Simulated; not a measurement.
# How the atoms of WS₂ vibrate

Tungstenite (WS₂), trigonal, space group R3m (No. 160); a = 3.147 Å and c = 19.127 Å. The arrows show how the atoms move in three of the vibrations at the zone centre; half a period later all arrows turn round. Modes computed with PBEsol by linear response (a plane-wave cutoff of 420 eV and 9 × 9 × 9 k-points), at the computed lattice constants.

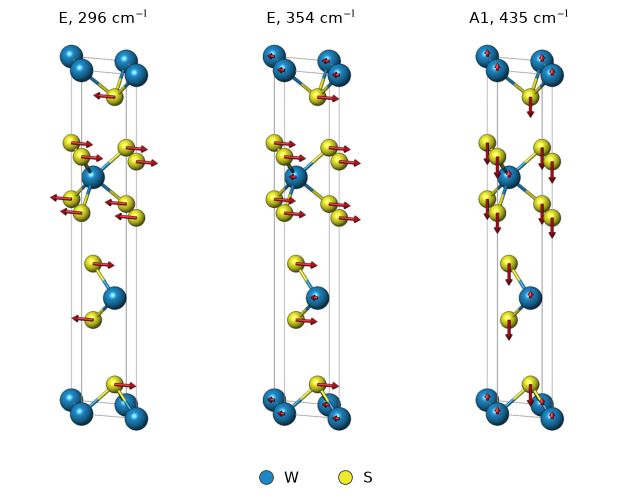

The E mode at 296 cm⁻¹ is twofold, so the motion can also point elsewhere; in it the W atom stays at rest and the S atoms move. It absorbs no infrared light. The E mode at 354 cm⁻¹ is twofold, so the motion can also point elsewhere; in it S has 74 % of the kinetic energy. The A1 mode at 435 cm⁻¹: S has 74 % of the kinetic energy. The electric field that a polar vibration sets up near the zone centre splits off a longitudinal mode at a higher frequency, which isn't drawn here.

Run time: 32 s on 8 threads of Intel Xeon 6975P-C (Granite Rapids), shared host (DFPT phonons, PBEsol, WS2, 3 atoms, k-mesh 9×9×9, cutoff 420 eV).
